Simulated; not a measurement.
# The crystal structure of CuCl

CuCl, cubic, space group F4̄3m (No. 216), with a = 5.357 Å. This is the relaxed structure, by r²SCAN.

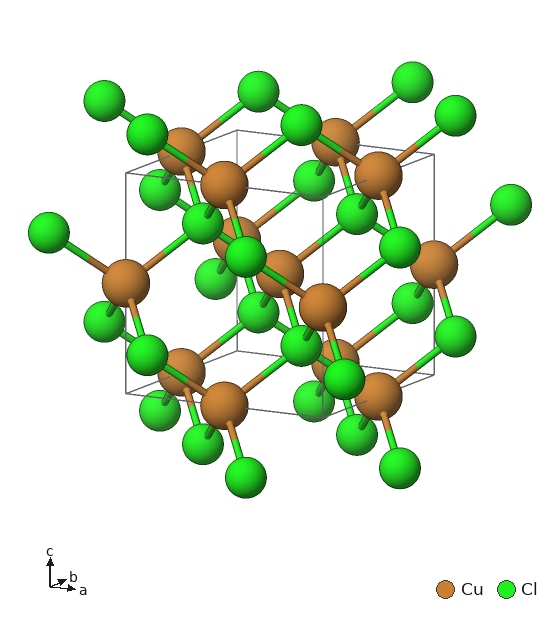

The frame is the conventional cell. Atoms beyond the cell are drawn where they complete the neighbours of those inside.

## Questions

1. How many Cl atoms surround each Cu, and how are they arranged?
2. And seen from Cl: to which atoms is it bound?
3. Which formula do these two numbers give?

## Answers

1. Four Cl, at the corners of a regular tetrahedron, 2.32 Å away.
2. To four Cu.
3. Each Cu has 4 bonds to Cl and each Cl has 4 to Cu, so there is 4/4 = 1 Cl for each Cu: CuCl.

The run (cell relaxation, r2SCAN, CuCl, 2 atoms, k-mesh 9×9×9, cutoff 500 eV) took 19 s on 4 threads of Arm Neoverse V1, shared host.
